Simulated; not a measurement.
# A point defect in Si: C interstitial

Aim: make a C interstitial in a supercell of 32 atoms of Si, relax it, in the charges +1, 0, and find its formation energy, moment and surroundings.

Computed with an electronic-structure code (DFT LDA, scalar-relativistic, plane waves, PAW, unless a step's input says otherwise).

### Step 1. The system as given

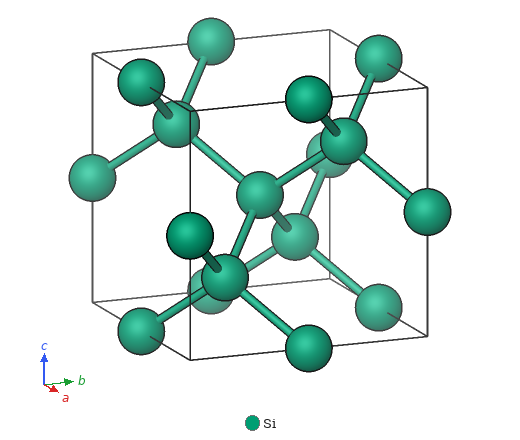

Start, viewed slightly off an axis; silicon teal. The cell drawn here is the conventional one.

Structure file:

```
CELL_PARAMETERS angstrom
0.00000 2.72185 2.72185
2.72185 0.00000 2.72185
2.72185 2.72185 0.00000
ATOMIC_POSITIONS crystal
Si 0.75000 0.75000 0.75000
Si 0.50000 0.50000 0.50000
```

Source of the structure: the Materials Project (structure only).

### Step 2. Probe: one point at the start

input.yaml

```yaml
crystal:
  lattice:
    - [0.0, 2.72185119, 2.72185119]
    - [2.72185119, 0.0, 2.72185119]
    - [2.72185119, 2.72185119, 0.0]
  atoms:
    - { symbol: Si, position: [0.75, 0.75, 0.75] }
    - { symbol: Si, position: [0.5, 0.5, 0.5] }
basis:
  ecutwfc: 420
kpoints:
  mp_grid: { grid: [6, 6, 6] }
hamiltonian:
  xc: lda
scf:
  occupations: { method: gaussian, width: 0.1 }
output:
  forces: true
  stress: true
  eigenvalues: true
```

Command:

```sh
> dft run input.yaml --threads 4 --pin off --max-ram 8192MiB --backend cpu --events-out ev --progress --plain --runs-dir out
```

Output, cut to the lines that bear on the results:

```text
Warning: RAYON_NUM_THREADS=4 ignored (pool sized by the plan → 4); use --threads N
[...]
Pseudopotentials: kind: paw
Pseudopotential: Si, paw, valence charge 4, recommended cutoff 420 eV (normal), Si.paw
Functional definition: SPW92
[...]
Crystal: 2 atoms, lattice volume = 40.330 Å³
Basis set: ecut = 420 eV, 749 PW (Γ)
Bands: 8, of which v1, the nominal top of the filled ones, is band 4 counted from 1 (3 counted from 0)
Symmetry: 48 space group operations
Space group: Fd-3m (ITA 227), of the structure as read, at distance tolerance 3.4e-5 Å
k-points: 16 of 216
[...]
SCF iter   1: F=—  HF=-1217.265494 eV  |F-HF|=—  |Δ(HF+E_count)|=         —  Δρ=4.05e-3  dr2=3.97e-3  ethr=1.77e-3  ⟨swp⟩=5.6  Hψ=1092  notcnv=0
[...]
SCF iter   6: F=-1217.264650 eV  HF=-1217.264650 eV  |F-HF|=1.59e-12  |Δ(HF+E_count)|=   2.61e-9  Δρ=1.62e-7  dr2=5.31e-12  ethr=1.28e-10  ⟨swp⟩=2.0  Hψ=420  notcnv=0
[...]
SCF converged after 6 iterations
Free energy (F): -1217.264650 eV
[...]
E sigma→0 (E₀):  -1217.264650 eV
Entropy (-TS):   -0.000000 eV (-0.000 meV/atom)
Fermi energy:    6.284612 eV
[...]
--- Forces (eV/Å), atoms counted from 1 ---
  atom   1  Si     0.00000000    -0.00000000    -0.00000000
  atom   2  Si    -0.00000000     0.00000000     0.00000000
[...]
--- Stress (GPa, compression-positive) ---
       -2.059014       0.000000      -0.000000
        0.000000      -2.059014      -0.000000
       -0.000000       0.000000      -2.059014
  P = ⅓ Tr σ = -2.0590 GPa (-20.590 kbar)
--- Band table (eV; the first three rows and the last of 16) ---
  k-point 0: bands = ["-5.9335", "5.9849", "5.9849", "5.9849", "8.5038", "8.5038", "8.5038", "9.0834"]
[...]
```

Run time: 0.34 s. Hardware: 4 threads of Intel Xeon Platinum 8259CL at 2.50GHz (Skylake/Cascade Lake), shared host; peak memory 0.32 GiB.

Read-out: pressure -2.1 GPa, largest force 0.00 eV/Å, gap on this mesh 0.61 eV. The gap decides the next run's mesh: 8×8×8 points and a smearing of 0.02 eV.

### Step 3. Relaxing cell and atoms

input.yaml, as its differences from that of step 2:

```diff
@@ -11,3 +11,3 @@
 kpoints:
-  mp_grid: { grid: [6, 6, 6] }
+  mp_grid: { grid: [8, 8, 8] }
 hamiltonian:
@@ -15,3 +15,3 @@
 scf:
-  occupations: { method: gaussian, width: 0.1 }
+  occupations: { method: gaussian, width: 0.02 }
 output:
@@ -20 +20,10 @@
   eigenvalues: true
+  write_density: true
+  write_potential: true
+  elf: true
+  volumetric_format: npy
+relax:
+  adjacent_minimum: "off"
+  f_tol: 0.005
+  max_steps: 80
+  cell: { stress_tol: 0.05 }
```

Command:

```sh
> dft run input.yaml --threads 4 --pin off --max-ram 8192MiB --backend cpu --events-out ev --progress --plain --runs-dir out
```

Output:

```text
Warning: RAYON_NUM_THREADS=4 ignored (pool sized by the plan → 4); use --threads N
Engine: dft, x86_64-unknown-linux-gnu
[... 3 set-up lines as earlier in the session ...]
  exchange = slater_x
  correlation = pw_c
Crystal: 2 atoms, lattice volume = 40.330 Å³
Basis set: ecut = 420 eV, 749 PW (Γ)
Bands: 8, of which v1, the nominal top of the filled ones, is band 4 counted from 1 (3 counted from 0)
[... 2 set-up lines as earlier in the session ...]
k-points: 29 of 512
Non-local potential: Si, projectors of the file, l = 0: 2, l = 1: 2, l = 2: 2
PAW form: soft (Blöchl's): semilocal exchange-correlation on the pseudo side does not see the compensation charge
PAW frozen core: Si, regenerated for the run's functional, and the local potential with it (the file was generated under x = pbe(κ = 0.804, μ = 0.2195149727645171), c = pbe(β = 0.06672455060314922))
PAW one-centre angular grid: Si, 110 points (default); XC on 64 Gauss nodes
Initial density: superposition of atomic densities (neutral atoms: chi_scale 0, normalization atom), corrected by the library's trained network
Initial wavefunctions: pseudopotential atomic-orbital guess
Functional: x = slater, c = lda
SCF iter   1: F=—  HF=-1217.286885 eV  |F-HF|=—  |Δ(HF+E_count)|=         —  Δρ=4.26e-3  dr2=4.35e-3  ethr=1.77e-3  ⟨swp⟩=6.2  Hψ=2110  notcnv=0
preconditioner: auto → none  [insulator: Δε(μ)=0.531 eV  Ē_g=9.377 eV  σ=0.020 eV  W_gap=1.00  n_scr=8 (ndim 8)  ℏωp=16.5 eV  f_vac=0.000  D(μ)=0.00/eV (n_scr^D=0)  ε∞_Penn≈4.1]
SCF iter   2: F=—  HF=-1217.286363 eV  |F-HF|=—  |Δ(HF+E_count)|=   5.22e-4  Δρ=1.97e-3  dr2=9.21e-4  ethr=5.44e-5  ⟨swp⟩=2.1  Hψ=539  notcnv=0
SCF iter   3: F=—  HF=-1217.286197 eV  |F-HF|=—  |Δ(HF+E_count)|=   1.66e-4  Δρ=8.31e-5  dr2=2.71e-6  ethr=1.15e-5  ⟨swp⟩=1.2  Hψ=244  notcnv=0
SCF iter   4: F=—  HF=-1217.286199 eV  |F-HF|=—  |Δ(HF+E_count)|=   1.63e-6  Δρ=2.88e-5  dr2=3.78e-7  ethr=3.39e-8  ⟨swp⟩=2.1  Hψ=348  notcnv=0
iter 5 did not close the SCF: its close was put off for the readings that it lacked (scf_convergence_deferred on its scf_iter line)
SCF iter   5: F=-1217.286199 eV  HF=-1217.286199 eV  |F-HF|=8.45e-9  |Δ(HF+E_count)|=   1.39e-7  Δρ=8.08e-6  dr2=1.96e-8  ethr=4.72e-9  ⟨swp⟩=2.0  Hψ=348  notcnv=0
SCF iter   6: F=-1217.286199 eV  HF=-1217.286199 eV  |F-HF|=6.37e-12  |Δ(HF+E_count)|=   5.55e-9  Δρ=2.15e-7  dr2=1.45e-11  ethr=2.45e-10  ⟨swp⟩=5.1  Hψ=1147  notcnv=0
SCF 1 converged in 6 iterations: F = -1217.286199 eV  dr2 = 1.45e-11
relax step   1: F+E_penalty+E_count = -1217.28619870 eV  Δ(F+E_penalty+E_count) = +0.000e0 eV  max|allowed force component| = 2.776e-17 eV/Å  Δτ_max = 0.0000 Å  P = -2.114 GPa  Ω = 40.330 Å³  (6 SCF iters, accepted)
[... 10 lines left out ...]
relax step   2: F+E_penalty+E_count = -1217.29218534 eV  Δ(F+E_penalty+E_count) = -5.987e-3 eV  max|allowed force component| = 3.990e-17 eV/Å  Δτ_max = 0.0000 Å  P = -0.518 GPa  Ω = 39.630 Å³  energy of the carried Pulay correction = +1.885e-4 eV  (4 SCF iters, dr2 threshold 2.00e-7 eV, accepted)
[... 16 lines left out ...]
relax step   4: F+E_penalty+E_count = -1217.29235526 eV  Δ(F+E_penalty+E_count) = +2.374e-4 eV  max|allowed force component| = 1.677e-17 eV/Å  Δτ_max = 0.0000 Å  P = +0.012 GPa  Ω = 39.408 Å³  stress off target by 1.16e-2 GPa  SCF on the basis re-selected at this cell (its energy is not comparable with the rows above)  (4 SCF iters)
[... 1 line left out ...]
SCF converged after 4 iterations
Free energy (F): -1217.292355 eV
Harris-Foulkes:  -1217.292355 eV  (|F-HF|=0.00e0)
Internal energy: -1217.292355 eV  (E = F + TS)
E sigma→0 (E₀):  -1217.292355 eV
Fermi energy:    6.465677 eV
--- Per-component energies (eV) ---
  E_band       = 8.809584
  E_kinetic    = 81.489061
  E_local      = -55.931839  (includes V_loc(G=0)·N_el)
  E_nonlocal   = 54.261932
  E_hartree    = 14.698963
  E_xc         = -109.860479
  E_vxc        = -94.576196  (∫ρ·V_xc dr)
  E_paw        = -972.370245  (= ΣΔE_a)
  E_vpaw       = -5.831314  (= ΣTr[D̂ρ^β])
  E_aug_tail   = 0.000011  (compensation charges beyond the density's cutoff)
  E_ewald      = -229.748422
  E_core_change = 0.168661  (= ΣΔE_core)
  E_smearing   = -0.000000  (= −TS)
  E_closure    = 0.000000  (closes the sum)
  Σ components = -1217.292355   (vs F -1217.292355, Δ=0.00e0)
--- Forces (eV/Å), atoms counted from 1 ---
  atom   1  Si    -0.00000000    -0.00000000    -0.00000000
  atom   2  Si    -0.00000000    -0.00000000     0.00000000
  max |Σ_I F_I| component: 2.78e-17 eV/Å
--- Stress (GPa, compression-positive) ---
        0.011642      -0.000000      -0.000000
       -0.000000       0.011642      -0.000000
       -0.000000      -0.000000       0.011642
  P = ⅓ Tr σ = 0.0116 GPa (0.116 kbar)
--- Band table (eV; the first three rows and the last of 29) ---
  k-point 0: bands = ["-5.8542", "6.2205", "6.2205", "6.2205", "8.7527", "8.7527", "8.7527", "9.5835"]
  k-point 1: bands = ["-5.6472", "4.6002", "5.9264", "5.9264", "8.6827", "9.1830", "9.1830", "10.9249"]
  k-point 2: bands = ["-5.0428", "2.2444", "5.4511", "5.4511", "8.1950", "9.6980", "9.6980", "13.1023"]
  k-point 28: bands = ["-1.4793", "-1.4793", "2.2757", "2.2757", "10.4031", "10.4031", "11.1977", "11.1977"]
--- Relaxed structure (3 steps of the walk, 3 accepted, 1 SCFs on fresh bases) ---
  F+E_penalty+E_count = -1217.29235526 eV   max|allowed force component| = 1.677e-17 eV/Å   (the final SCF, on the basis selected at the relaxed cell)
  cell:  # Å, volume = 39.4085 Å³
    - [-7.133520846053826e-34, 2.700971138045466, 2.700971138045466]
    - [2.700971138045466, -6.114446439474709e-34, 2.700971138045466]
    - [2.700971138045466, 2.700971138045466, -1.5286116098686772e-34]
  atoms:
    - { symbol: Si, position: [0.75, 0.75, 0.75] }
    - { symbol: Si, position: [0.5, 0.5, 0.5] }
```

It took 1.5 s on 4 threads of Intel Xeon Platinum 8259CL at 2.50GHz (Skylake/Cascade Lake), shared host; peak memory 0.35 GiB.

Step by step:

```csv
step,energy from step 1 (eV/cell),largest force component (eV/Å),pressure (GPa),volume (Å³)
1,0.0000,0.0000,-2.11,40.33
2,-0.0060,0.0000,-0.52,39.63
3,-0.0064,0.0000,0.02,39.41
4,-0.0062,0.0000,0.01,39.41
```

Step 1 is the start. Step 4 repeats the geometry before it on a plane-wave basis chosen anew for that cell, so its energy need not be comparable with the rows above.

Lengths and angles in the start's conventional setting:

|  | before | after | change |
| --- | --- | --- | --- |
| a (Å) | 5.444 | 5.402 | -0.8 % |
| b (Å) | 5.444 | 5.402 | -0.8 % |
| c (Å) | 5.444 | 5.402 | -0.8 % |
| volume (Å³/atom) | 20.16 | 19.70 | -2.3 % |
| shortest distance (Å) | 2.357 | 2.339 | -0.8 % |
| space group (0.01 Å) | Fd-3m | Fd-3m | same |

Forces and stress were held to the start's 48 operations: a distortion of lower symmetry was not tested.

Axes a, b and c in the maps are those of this run's conventional cell (a, b, c = 5.402, 5.402, 5.402 Å).

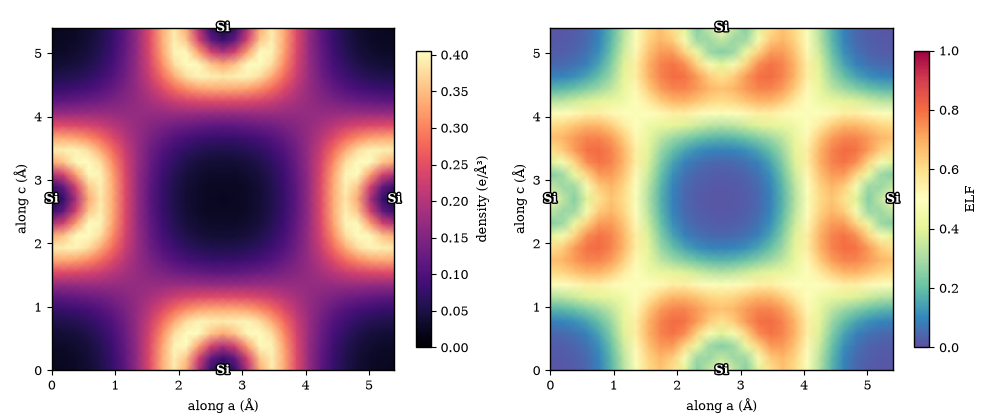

Density (left) and ELF (right) in a lattice plane of the grid's cell (edges 5.40 and 5.40 Å, at 0.000 of the third edge), which holds Si. Only atoms in the plane are labelled. Both are smooth fields of the valence electrons: close to the nuclei they are not physical.

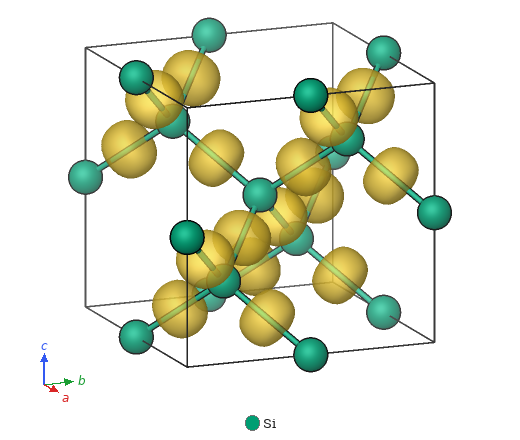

Surface of ELF = 0.85, drawn in one cell.

The highest ELF values outside the cores: 0.95 on the Si–Si line, 1.0 Å from Si.

### Step 4. Relaxation repeated

input.yaml, as its differences from that of step 3:

```diff
@@ -2,5 +2,5 @@
   lattice:
-    - [0.0, 2.72185119, 2.72185119]
-    - [2.72185119, 0.0, 2.72185119]
-    - [2.72185119, 2.72185119, 0.0]
+    - [0.0, 2.700971138, 2.700971138]
+    - [2.700971138, 0.0, 2.700971138]
+    - [2.700971138, 2.700971138, 0.0]
   atoms:
@@ -11,3 +11,3 @@
 kpoints:
-  mp_grid: { grid: [8, 8, 8] }
+  mp_grid: { grid: [12, 12, 12] }
 hamiltonian:
```

Command:

```sh
> dft run input.yaml --threads 4 --pin off --max-ram 8192MiB --backend cpu --events-out ev --progress --plain --runs-dir out
```

Output, cut to the lines that bear on the results:

```text
Warning: RAYON_NUM_THREADS=4 ignored (pool sized by the plan → 4); use --threads N
[...]
[... 3 set-up lines as earlier in the session ...]
[...]
Crystal: 2 atoms, lattice volume = 39.408 Å³
Basis set: ecut = 420 eV, 749 PW (Γ)
Bands: 8, of which v1, the nominal top of the filled ones, is band 4 counted from 1 (3 counted from 0)
[... 1 set-up line as earlier in the session ...]
[...]
--- Relaxed structure (1 steps of the walk, 1 accepted, 1 SCFs on fresh bases) ---
  F+E_penalty+E_count = -1217.29656280 eV   max|allowed force component| = 9.252e-18 eV/Å   (the final SCF, on the basis selected at the relaxed cell)
  cell:  # Å, volume = 39.4085 Å³
    - [0.0, 2.700971138, 2.700971138]
    - [2.700971138, 0.0, 2.700971138]
    - [2.700971138, 2.700971138, 0.0]
  atoms:
    - { symbol: Si, position: [0.75, 0.75, 0.75] }
    - { symbol: Si, position: [0.49999999999999994, 0.49999999999999994, 0.49999999999999994] }
```

It took 1.4 s on 4 threads of Intel Xeon Platinum 8259CL at 2.50GHz (Skylake/Cascade Lake), shared host; peak memory 0.39 GiB.

Relaxation path:

| step | E - E(step 1) (eV/cell) | largest force component (eV/Å) | pressure (GPa) | volume (Å³) |
| --- | --- | --- | --- | --- |
| 1 | 0.0000 | 0.0000 | 0.00 | 39.41 |
| 2 | 0.0000 | 0.0000 | 0.00 | 39.41 |

Step 1 is the start. Step 2 repeats the geometry before it on a plane-wave basis chosen anew for that cell, so its energy need not be comparable with the rows above.

Lengths and angles in the start's conventional setting:

|  | before | after | change |
| --- | --- | --- | --- |
| a (Å) | 5.402 | 5.402 | 0.0 % |
| b (Å) | 5.402 | 5.402 | 0.0 % |
| c (Å) | 5.402 | 5.402 | 0.0 % |
| volume (Å³/atom) | 19.70 | 19.70 | 0.0 % |
| shortest distance (Å) | 2.339 | 2.339 | 0.0 % |
| space group (0.01 Å) | Fd-3m | Fd-3m | same |

Forces and stress were held to the start's 48 operations: a distortion of lower symmetry was not tested.

Axes a, b and c in the maps are those of this run's conventional cell (a, b, c = 5.402, 5.402, 5.402 Å).

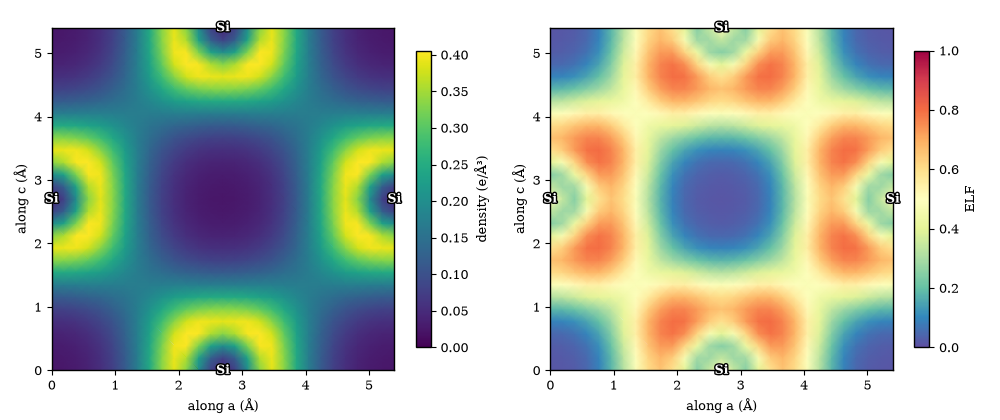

Density (left) and ELF (right) in a lattice plane of the grid's cell (edges 5.40 and 5.40 Å, at 0.000 of the third edge), which holds Si. Only atoms in the plane are labelled. Both are smooth fields of the valence electrons: close to the nuclei they are not physical.

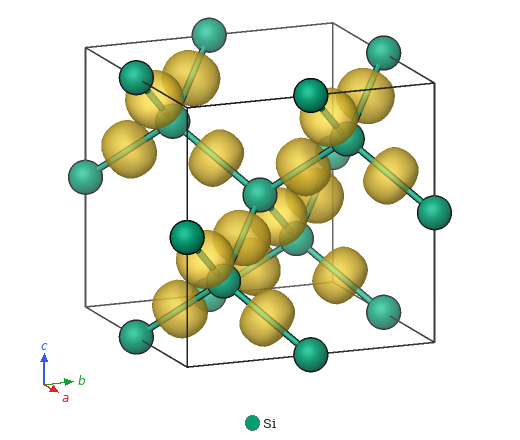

Surface of ELF = 0.85, drawn in one cell.

Outside the cores ELF peaks at 0.95 on the Si–Si line, 1.0 Å from Si.

### Step 5. Band edges over the zone of the host

input.yaml, as its differences from that of step 4:

```diff
@@ -10,4 +10,6 @@
   ecutwfc: 420
+  xc_grid: 2
 kpoints:
   mp_grid: { grid: [12, 12, 12] }
+  band_path: { path: [VBM, CBM], npoints: 2 }
 hamiltonian:
@@ -20,10 +22 @@
   eigenvalues: true
-  write_density: true
-  write_potential: true
-  elf: true
-  volumetric_format: npy
-relax:
-  adjacent_minimum: "off"
-  f_tol: 0.005
-  max_steps: 80
-  cell: { stress_tol: 0.05 }
```

Command:

```sh
> dft run input.yaml --threads 4 --pin off --max-ram 8192MiB --backend cpu --events-out ev --progress --plain --runs-dir out
```

Output, cut to the lines that bear on the results:

```text
Warning: RAYON_NUM_THREADS=4 ignored (pool sized by the plan → 4); use --threads N
[...]
[... 3 set-up lines as earlier in the session ...]
[...]
Crystal: 2 atoms, lattice volume = 39.408 Å³
Basis set: ecut = 420 eV, 749 PW (Γ), exchange–correlation on 54×54×54 points (8 copies of the dense FFT grid, shifted against one another)
[...]
--- Forces (eV/Å), atoms counted from 1 ---
  atom   1  Si     0.00000000    -0.00000000     0.00000000
  atom   2  Si     0.00000000    -0.00000000     0.00000000
[...]
--- Stress (GPa, compression-positive) ---
        0.003450      -0.000000      -0.000000
       -0.000000       0.003450       0.000000
        0.000000       0.000000       0.003450
  P = ⅓ Tr σ = 0.0035 GPa (0.035 kbar)
--- Band table (eV; the first three rows and the last of 72) ---
  k-point 0: bands = ["-5.8556", "6.2187", "6.2187", "6.2187", "8.7517", "8.7517", "8.7517", "9.5817"]
[...]
```

It took 1.6 s on 4 threads of Intel Xeon Platinum 8259CL at 2.50GHz (Skylake/Cascade Lake), shared host; peak memory 0.36 GiB.

Valence top (0.000, 0.000, 0.000), conduction bottom (0.000, 0.422, 0.422) in fractional k; the gap is 0.443 eV.

(Part 1 of 4 ends here.)
